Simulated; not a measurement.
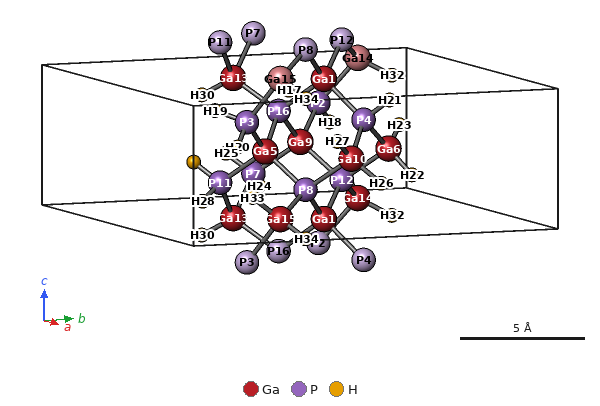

Fig. 1: The structure as given in the input (ball-and-stick view of the cell of the calculation, with the vacuum cut short, seen slightly off an axis; neighbours outside the cell are drawn fainter; atoms are numbered from 1 in the order of the input). An atom can appear more than once, as a periodic image.

Single-point calculation, with input and output: Ga$_{4}$P$_{4}$H$_{9}$

System: Ga$_{4}$P$_{4}$H$_{9}$ (34 atoms in the cell).
Method: DFT, PBE, plane waves, PAW, no spin polarisation.

The structure derives from an entry of the Crystallography Open Database. Figures and captions count atoms from 1; the log counts them from 0 in places.

### The program's output
```
Engine: dft, x86_64-unknown-linux-gnu
Pseudopotentials: kind: paw
Pseudopotential: Ga, paw, valence charge 13, recommended cutoff 420 eV (normal), Ga.paw
Pseudopotential: P, paw, valence charge 5, recommended cutoff 420 eV (normal), P.paw
Pseudopotential: H, paw, valence charge 1, recommended cutoff 420 eV (normal), H.paw
Functional definition: PBE
  parameter kappa = 0.804
  parameter beta = 0.06672455060314922
  exchange = pbe_x(kappa = kappa, mu = beta*pi^2/3)
  correlation = pbe_c(beta = beta)
Crystal: 34 atoms, lattice volume = 1805.199 Å³
Basis set: ecut = 420 eV, 35323 PW (Γ)
Bands: 115, of which v1, the nominal top of the filled ones, is band 81 counted from 1 (80 counted from 0)
Symmetry: 1 space group operations
Space group: P1 (ITA 1), of the structure as read, at distance tolerance 1.2e-4 Å
k-points: 4 of 6 (time reversal used)
Non-local potential: Ga, projectors of the file, l = 0: 2, l = 1: 2, l = 2: 3, l = 3: 1
Non-local potential: P, projectors of the file, l = 0: 2, l = 1: 2, l = 2: 2
Non-local potential: H, projectors of the file, l = 0: 2, l = 1: 1
PAW form: soft (Blöchl's): semilocal exchange-correlation on the pseudo side does not see the compensation charge
PAW one-centre angular grid: Ga, 590 points (default); XC on 64 Gauss nodes
PAW one-centre angular grid: P, 110 points (default); XC on 64 Gauss nodes
PAW one-centre angular grid: H, 110 points (default); XC on 64 Gauss nodes
Initial density: superposition of atomic densities (neutral atoms: chi_scale 0, normalization atom), corrected by the library's trained network
Initial wavefunctions: pseudopotential atomic-orbital guess
Functional: x = pbe(κ = 0.804, μ = 0.2195149727645171), c = pbe(β = 0.06672455060314922)
SCF iter   1: F=—  HF=-36597.378056 eV  |F-HF|=—  |Δ(HF+E_count)|=         —  Δρ=2.03e-3  dr2=5.97e-1  ethr=1.77e-3  ⟨swp⟩=9.0  Hψ=2383  notcnv=0  defer=56
preconditioner: auto → Resta (q_TF=auto, 1.826 Å⁻¹)  ε∞=1.6  [insulator: Δε(μ)=3.216 eV  Ē_g=13.884 eV  σ=0.010 eV  W_gap=1.00  n_scr=194 (ndim 8)  ℏωp=11.1 eV  f_vac=0.681  D(μ)=0.00/eV (n_scr^D=0)  ε∞_Penn≈1.6  vacuum switching on, ρ_ref=1.4e-2 e/Å³]
SCF iter   2: F=—  HF=-36597.263205 eV  |F-HF|=—  |Δ(HF+E_count)|=   1.15e-1  Δρ=1.46e-3  dr2=1.48e-1  ethr=3.68e-4  ⟨swp⟩=4.0  Hψ=671  notcnv=0  defer=108
SCF iter   3: F=—  HF=-36597.238304 eV  |F-HF|=—  |Δ(HF+E_count)|=   2.49e-2  Δρ=5.32e-4  dr2=7.09e-3  ethr=9.13e-5  ⟨swp⟩=4.0  Hψ=550  notcnv=0  defer=20
automatic band count: iteration 3 solves 93 bands in place of 115: the levels show a gap, and the empty bands left out lie too high to hold charge; the band table lists the bands solved (type scf.n_extra_bands for more)
SCF iter   4: F=—  HF=-36597.241778 eV  |F-HF|=—  |Δ(HF+E_count)|=   3.47e-3  Δρ=1.99e-4  dr2=9.28e-4  ethr=4.38e-6  ⟨swp⟩=4.8  Hψ=939  notcnv=0  defer=25
SCF iter   5: F=—  HF=-36597.242431 eV  |F-HF|=—  |Δ(HF+E_count)|=   6.53e-4  Δρ=6.64e-5  dr2=7.46e-5  ethr=5.73e-7  ⟨swp⟩=2.0  Hψ=694  notcnv=0  defer=25
SCF iter   6: F=—  HF=-36597.242416 eV  |F-HF|=—  |Δ(HF+E_count)|=   1.54e-5  Δρ=2.06e-5  dr2=6.59e-6  ethr=4.61e-8  ⟨swp⟩=2.0  Hψ=678  notcnv=0  defer=25
SCF iter   7: F=—  HF=-36597.242422 eV  |F-HF|=—  |Δ(HF+E_count)|=   6.12e-6  Δρ=6.00e-6  dr2=5.83e-7  ethr=4.07e-9  ⟨swp⟩=2.0  Hψ=671  notcnv=0  defer=25
SCF iter   8: F=—  HF=-36597.242423 eV  |F-HF|=—  |Δ(HF+E_count)|=   1.34e-6  Δρ=2.05e-6  dr2=1.02e-7  ethr=6.17e-11  ⟨swp⟩=17.2  Hψ=1944  notcnv=0
SCF iter   9: F=-36597.242423 eV  HF=-36597.242423 eV  |F-HF|=4.50e-9  |Δ(HF+E_count)|=   1.31e-7  Δρ=5.95e-7  dr2=1.77e-8  ethr=6.17e-11  ⟨swp⟩=5.8  Hψ=1335  notcnv=0
SCF 1 converged in 9 iterations: F = -36597.242423 eV  dr2 = 1.77e-8
  greatest PAW one-centre occupation: 0.995 electrons in one spin orbital (limit 2), on the Ga atom at site 8 (counted from 0), in its partial waves of l = 2
```

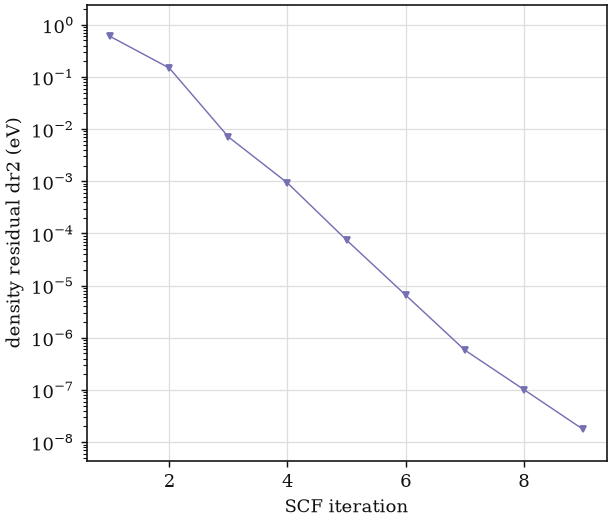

Fig. 2: Convergence of the self-consistent field: density residual dr2 against the SCF iteration. The residual falls at every step.

```
SCF converged after 9 iterations
Free energy (F): -36597.242423 eV
Harris-Foulkes:  -36597.242423 eV  (|F-HF|=4.50e-9)
Internal energy: -36597.242423 eV  (E = F + TS)
E sigma→0 (E₀):  -36597.242423 eV
Fermi energy:    -1.802760 eV
--- Per-component energies (eV) ---
  E_band       = -1963.700697
  E_kinetic    = 1718.694849
  E_local      = -69691.681080  (includes V_loc(G=0)·N_el)
  E_nonlocal   = 3693.346190
  E_hartree    = 33409.195869
  E_xc         = -1198.566809
  E_vxc        = -1147.299283  (∫ρ·V_xc dr)
  E_paw        = -20471.377403  (= ΣΔE_a)
  E_vpaw       = -3355.133546  (= ΣTr[D̂ρ^β])
  E_aug_tail   = -0.022550  (compensation charges beyond the density's cutoff)
  E_ewald      = 15943.168511
  E_smearing   = -0.000000  (= −TS)
  E_closure    = 0.000000  (closes the sum)
  Σ components = -36597.242423   (vs F -36597.242423, Δ=0.00e0)
--- Forces (eV/Å), atoms counted from 1 ---
  atom   1  Ga     0.00762633     0.00771984    -0.00648105
  atom   2  P      0.00007414     0.00633097    -0.00106346
  atom   3  P      0.00635885     0.00024383    -0.00109249
  atom   4  P     -0.00153747    -0.00145335     0.00251041
  atom   5  Ga    -0.00449019    -0.00769302     0.00035358
  atom   6  Ga     0.00562372     0.00233699     0.00010374
  atom   7  P     -0.00088758    -0.00280205    -0.00318623
  atom   8  P     -0.00129791     0.00116382    -0.00085679
  atom   9  Ga    -0.00761150    -0.00423859     0.00036002
  atom  10  Ga     0.00247978     0.00569738     0.00018750
  atom  11  P     -0.00285082    -0.00066168    -0.00323523
  atom  12  P      0.00112655    -0.00130111    -0.00076571
  atom  13  Ga    -0.00277386    -0.00272159    -0.00069757
  atom  14  Ga    -0.00629443    -0.00660485    -0.00319783
  atom  15  Ga    -0.00675121    -0.00630244    -0.00313064
  atom  16  P      0.00089351     0.00097285    -0.00205573
  atom  17  H      0.00554083     0.00437174    -0.00021946
  atom  18  H     -0.00116920     0.00186812     0.00723100
  atom  19  H      0.00441652     0.00554905    -0.00019922
  atom  20  H      0.00183005    -0.00126938     0.00724113
  atom  21  H     -0.00004080    -0.00009956    -0.00326983
  atom  22  H     -0.00351675     0.00097565     0.00265864
  atom  23  H     -0.00252665    -0.00118810     0.00006607
  atom  24  H      0.00169002     0.00507416     0.00319411
  atom  25  H      0.00161959    -0.00180437     0.00017384
  atom  26  H      0.00095314    -0.00357180     0.00267331
  atom  27  H     -0.00118877    -0.00262519     0.00008767
  atom  28  H      0.00510052     0.00167478     0.00321947
  atom  29  H     -0.00177922     0.00168292     0.00022104
  atom  30  H      0.00016930     0.00013717     0.00030934
  atom  31  H      0.00084224     0.00133998     0.00152823
  atom  32  H     -0.00298852    -0.00040870    -0.00203431
  atom  33  H      0.00136162     0.00079452     0.00157351
  atom  34  H     -0.00045249    -0.00305297    -0.00211718
  max |Σ_I F_I| component: 4.51e-4 eV/Å
--- Stress (GPa, compression-positive) ---
       -0.006691      -0.004161      -0.000804
       -0.004161      -0.006240      -0.000848
       -0.000804      -0.000847       0.018010
  P = ⅓ Tr σ = 0.0017 GPa (0.017 kbar)
--- Band table (eV) ---
  k-point 0: bands = ["-17.5608", "-17.5318", "-17.4948", "-17.4349", "-17.4129", "-17.3666", "-17.3561", "-17.3539", "-17.3391", "-17.3296", "-17.3032", "-17.2592", "-17.2511", "-17.2464", "-17.2428", "-16.8800", "-16.8612", "-16.8510", "-16.7820", "-16.7776", "-16.4529", "-16.4494", "-16.3971", "-16.3934", "-16.3386", "-16.3349", "-16.2781", "-16.2746", "-16.2638", "-16.2601", "-15.9472", "-15.9205", "-15.9141", "-15.8874", "-15.8396", "-15.8331", "-15.7853", "-15.7735", "-15.7586", "-15.7520", "-15.1033", "-14.6412", "-14.2182", "-14.0953", "-13.5424", "-12.7690", "-12.3838", "-12.1614", "-9.6655", "-9.2422", "-9.0711", "-8.8286", "-8.7252", "-8.6576", "-8.5381", "-8.3437", "-8.0032", "-7.9710", "-7.9162", "-7.1965", "-6.9193", "-6.6751", "-6.3071", "-6.1103", "-5.9122", "-5.6237", "-5.4268", "-5.3105", "-5.2576", "-5.1873", "-4.9900", "-4.7499", "-4.6924", "-4.6399", "-4.4643", "-4.1711", "-3.8915", "-3.8245", "-3.5769", "-3.4830", "-3.2553", "-0.2987", "-0.2504", "-0.0654", "-0.0096", "0.1541", "0.3333", "0.4964", "0.6954", "0.7135", "0.8169", "0.9961", "1.1400"]
  k-point 1: bands = ["-17.5610", "-17.5311", "-17.4949", "-17.4336", "-17.4133", "-17.3708", "-17.3559", "-17.3540", "-17.3393", "-17.3292", "-17.3031", "-17.2589", "-17.2509", "-17.2463", "-17.2427", "-16.8809", "-16.8619", "-16.8511", "-16.7816", "-16.7776", "-16.4540", "-16.4504", "-16.3972", "-16.3936", "-16.3386", "-16.3349", "-16.2780", "-16.2745", "-16.2637", "-16.2600", "-15.9485", "-15.9206", "-15.9139", "-15.8875", "-15.8397", "-15.8331", "-15.7852", "-15.7734", "-15.7585", "-15.7519", "-15.0570", "-14.6077", "-14.2166", "-14.1051", "-13.4963", "-12.7842", "-12.3948", "-12.3021", "-9.6674", "-9.2364", "-9.0371", "-8.9046", "-8.7224", "-8.6973", "-8.5982", "-8.3420", "-8.0327", "-7.9856", "-7.8977", "-7.3089", "-6.8545", "-6.7881", "-6.3528", "-6.0143", "-5.9128", "-5.5644", "-5.3157", "-5.3119", "-5.2084", "-5.1130", "-4.9375", "-4.7633", "-4.5908", "-4.5733", "-4.4569", "-4.1464", "-3.9133", "-3.8022", "-3.6242", "-3.4983", "-3.3170", "-0.2357", "-0.2143", "-0.0737", "0.0819", "0.2326", "0.3637", "0.5198", "0.6661", "0.8064", "0.8368", "0.9753", "1.2370"]
  k-point 2: bands = ["-17.5613", "-17.5296", "-17.4951", "-17.4306", "-17.4141", "-17.3789", "-17.3559", "-17.3543", "-17.3398", "-17.3286", "-17.3027", "-17.2585", "-17.2503", "-17.2463", "-17.2423", "-16.8826", "-16.8632", "-16.8512", "-16.7808", "-16.7775", "-16.4561", "-16.4525", "-16.3975", "-16.3939", "-16.3386", "-16.3349", "-16.2779", "-16.2744", "-16.2635", "-16.2598", "-15.9509", "-15.9210", "-15.9136", "-15.8876", "-15.8399", "-15.8332", "-15.7850", "-15.7734", "-15.7583", "-15.7517", "-14.9515", "-14.5306", "-14.2242", "-14.1345", "-13.3741", "-12.8342", "-12.5743", "-12.4189", "-9.6917", "-9.1962", "-9.1520", "-8.9097", "-8.8246", "-8.7157", "-8.6687", "-8.2531", "-8.0838", "-7.9882", "-7.9095", "-7.5078", "-6.9152", "-6.8773", "-6.3786", "-5.9424", "-5.8669", "-5.4929", "-5.4037", "-5.2135", "-5.1080", "-4.8088", "-4.7292", "-4.6309", "-4.4970", "-4.4835", "-4.3509", "-4.1622", "-3.9014", "-3.8031", "-3.7202", "-3.6100", "-3.4121", "-0.2493", "-0.1692", "-0.1278", "0.1818", "0.3617", "0.4695", "0.7333", "0.8592", "0.9607", "1.0942", "1.1119", "1.2797"]
  k-point 3: bands = ["-17.5614", "-17.5288", "-17.4952", "-17.4288", "-17.4145", "-17.3831", "-17.3560", "-17.3545", "-17.3400", "-17.3284", "-17.3026", "-17.2583", "-17.2501", "-17.2462", "-17.2421", "-16.8834", "-16.8638", "-16.8513", "-16.7805", "-16.7774", "-16.4571", "-16.4536", "-16.3976", "-16.3940", "-16.3386", "-16.3349", "-16.2779", "-16.2744", "-16.2634", "-16.2598", "-15.9521", "-15.9211", "-15.9135", "-15.8876", "-15.8400", "-15.8332", "-15.7849", "-15.7733", "-15.7582", "-15.7516", "-14.8894", "-14.4835", "-14.2366", "-14.1574", "-13.2758", "-12.9003", "-12.6990", "-12.4321", "-9.7101", "-9.2261", "-9.1334", "-8.9355", "-8.9044", "-8.7478", "-8.6918", "-8.1198", "-8.0606", "-7.9666", "-7.9132", "-7.7382", "-6.9549", "-6.8912", "-6.3775", "-5.9306", "-5.8571", "-5.4570", "-5.4489", "-5.1442", "-5.0434", "-4.8170", "-4.6030", "-4.4885", "-4.4488", "-4.3396", "-4.2173", "-4.1951", "-3.9003", "-3.8132", "-3.7788", "-3.7295", "-3.4861", "-0.3503", "-0.0962", "0.0190", "0.0205", "0.4380", "0.5983", "0.6363", "1.0398", "1.2041", "1.3273", "1.3585", "1.4853"]
```

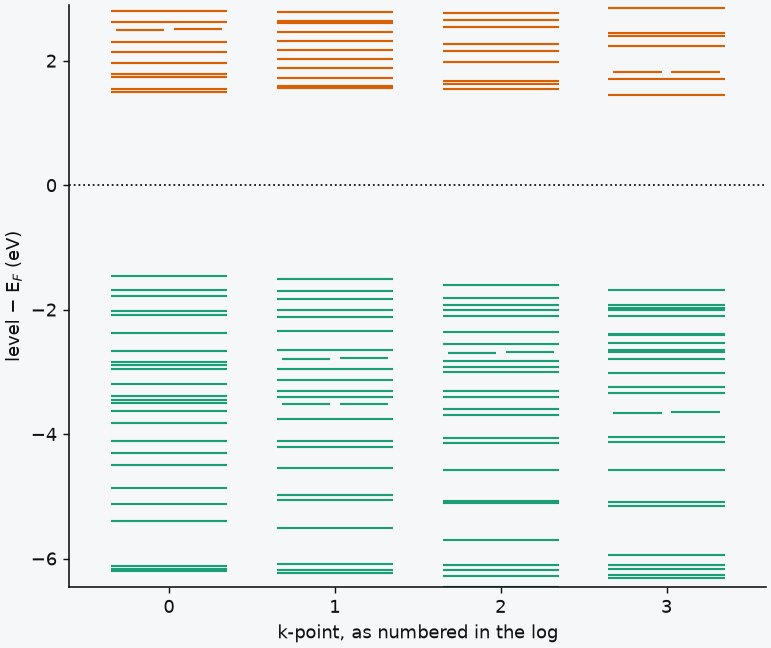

Fig. 3: Kohn–Sham levels near the Fermi level (dotted) at the few k-points that the log prints; levels within 0.02 eV of each other stand side by side. Among these points the highest filled and lowest empty levels are 2.91 eV apart, which is the gap on the mesh.

This output came from the following input.

### Input file
```yaml
crystal:
  lattice:
    - [17.6, 0.0, 0.0]
    - [0.0, 17.9, 0.0]
    - [0.0, 0.0, 5.7300632961]
  atoms:
    - { symbol: Ga, position: [0.540149184, 0.5394721703, -0.0069342508] }
    - { symbol: P, position: [0.3147083506, 0.6181432541, 0.7395138135] }
    - { symbol: P, position: [0.6200842116, 0.3177946506, 0.7395315541] }
    - { symbol: P, position: [0.6103269636, 0.60843533, 0.7145074537] }
    - { symbol: Ga, position: [0.5427859372, 0.3943751351, 0.4954624506] }
    - { symbol: Ga, position: [0.5423721921, 0.6974186344, 0.47495422] }
    - { symbol: P, position: [0.3150057803, 0.4583192968, 0.2562818638] }
    - { symbol: P, position: [0.6173788474, 0.4627602738, 0.237575948] }
    - { symbol: Ga, position: [0.3925630166, 0.5421236507, 0.4954360234] }
    - { symbol: Ga, position: [0.7007966356, 0.5415748557, 0.4750299124] }
    - { symbol: P, position: [0.4575396401, 0.3181406072, 0.2562951627] }
    - { symbol: P, position: [0.4621631827, 0.6154255496, 0.2375604439] }
    - { symbol: Ga, position: [0.3799105126, 0.3819802372, -0.0306519409] }
    - { symbol: Ga, position: [0.3664563266, 0.6935361984, 0.0658814641] }
    - { symbol: Ga, position: [0.6967664704, 0.3686202694, 0.0659522831] }
    - { symbol: P, position: [0.4601381367, 0.460836161, 0.7492540778] }
    - { symbol: H, position: [0.2546718575, 0.5707879483, 0.8152566161] }
    - { symbol: H, position: [0.2719383401, 0.6629207263, 0.5824767834] }
    - { symbol: H, position: [0.5719089395, 0.2587754694, 0.8152893402] }
    - { symbol: H, position: [0.6656112187, 0.2757270284, 0.5824915609] }
    - { symbol: H, position: [0.6560799926, 0.6534024191, 0.8640923103] }
    - { symbol: H, position: [0.6025149207, 0.7304652427, 0.3020842191] }
    - { symbol: H, position: [0.4864869614, 0.7465181756, 0.621078523] }
    - { symbol: H, position: [0.2548332608, 0.4972668597, 0.1446049191] }
    - { symbol: H, position: [0.2699486162, 0.4089471791, 0.39300643] }
    - { symbol: H, position: [0.7344869137, 0.600674921, 0.3021805186] }
    - { symbol: H, position: [0.7507120645, 0.4865892123, 0.6211200847] }
    - { symbol: H, position: [0.4971365507, 0.2589652396, 0.1446227044] }
    - { symbol: H, position: [0.4073168978, 0.2738478306, 0.3930208761] }
    - { symbol: H, position: [0.3246993528, 0.327678078, 0.8382477254] }
    - { symbol: H, position: [0.2951689309, 0.6968712433, 0.2307341158] }
    - { symbol: H, position: [0.4004620332, 0.7633801293, 0.9436930859] }
    - { symbol: H, position: [0.7001292061, 0.2985033262, 0.2307400853] }
    - { symbol: H, position: [0.7678601705, 0.4019888663, 0.9438782179] }
basis:
  ecutwfc: 420
  xc_grid: 1
kpoints:
  mp_grid: { grid: [1, 1, 6] }
hamiltonian:
  xc: pbe
scf:
  occupations: { method: gaussian, width: 0.01 }
output:
  forces: true
  eigenvalues: true
  stress: true
```

Command:
```bash
dft run input.yaml --threads 4 --pin off --max-ram 11264MiB --backend cpu --events-out ev --progress --plain --runs-dir out
```

### Key numbers

| quantity | value |
| --- | --- |
| outcome | converged |
| electrons treated | 162 |
| free energy | −36597.2424 eV |
| Fermi energy | −1.803 eV |
| gap on the k-point mesh | 2.90 eV |
| largest force (length of the vector) | 0.013 eV/Å |
| hardware | 4 threads of Intel Xeon (Sapphire Rapids), 64 GiB of memory available, shared host |
| wall time | 24 s (CPU time 75 s) |
| peak memory | 3.3 GiB |

Settings chosen away from the usual ones: basis.xc_grid set to 1; scf.occupations.width set to 0.01 (from 0.05).
